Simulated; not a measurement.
# SnI₂: absorption of a single sheet

A sheet of SnI₂, a = 4.577 Å in the plane. Its cell was built from a single layer of GeI₂, with all Ge replaced by Sn. The program computed the response with LDA, for independent particles, on a mesh of 12 × 12 × 1 k-points, with Gaussian lines of 0.25 eV full width. The curve is for a free sheet in a vacuum, with light falling on it at a right angle.

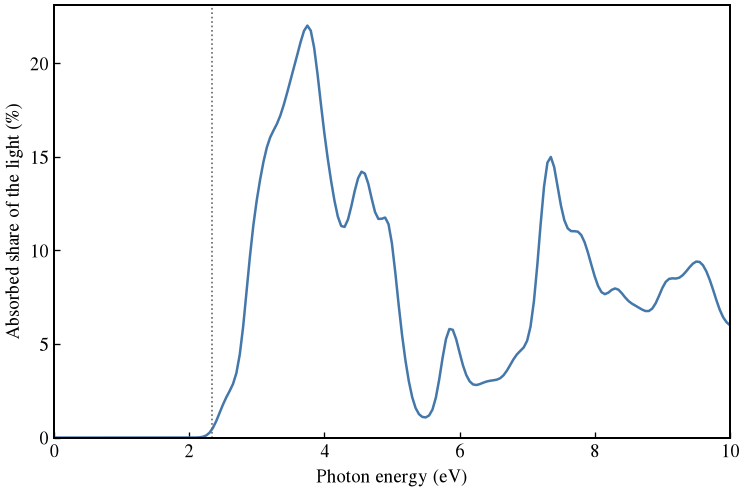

The dotted line marks the smallest vertical gap on the mesh, 2.33 eV. In the range drawn absorption is strongest at 3.8 eV, where the sheet takes up 22.0 % of the light. At 3 eV it absorbs 12.7 %.

The attraction between electron and hole, which binds excitons especially strongly in sheets, is left out. Local fields are left out too. The smallest gap of all, 1.93 eV on the mesh, is indirect; the weak absorption that sets in there needs phonons and is missing here. Two errors of the gap work against each other: LDA as a rule makes it too small, and leaving out spin–orbit coupling, which is sizeable for I and Sn, as a rule makes it too large. Whether the sheet is stable in this form isn't tested.

Cost of the run (SCF and optical response, LDA, SnI2, 3 atoms, k-mesh 7×7×1, cutoff 420 eV, dense mesh 12×12×1): 18 s of wall time on 4 threads of Intel Xeon Platinum 8488C (Sapphire Rapids), shared host.
